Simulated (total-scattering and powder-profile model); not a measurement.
# How far must one measure? G(r) of Ti and the range of Q

Titanium, hexagonal, space group P6₃/mmc (No. 194), a = 2.950 Å and c = 4.680 Å. G(r) was computed from the structure for X-rays, with the data cut at Q = 8 and 25 Å⁻¹.

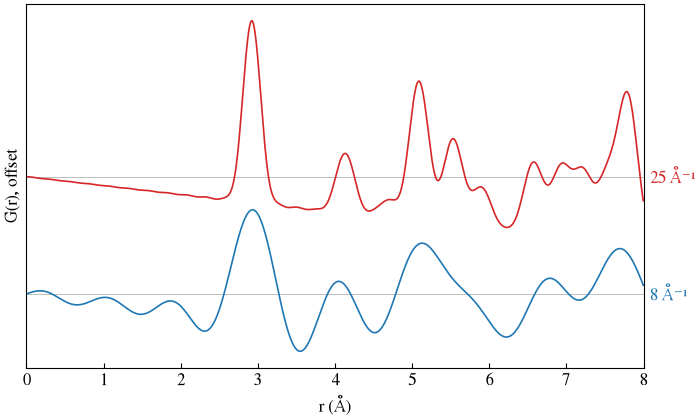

Two distances can be told apart only if they differ by about π/Q_max, which is 0.39 Å at 8 Å⁻¹ and 0.13 Å at 25 Å⁻¹. Thermal motion sets another limit: the pairs at the first distance alone give a peak about 0.25 Å wide, however far the data go. The cut also leaves ripples around every peak, with a period of about 2π/Q_max, 0.79 Å in the lowest curve. They are no distances, though they look like small peaks.
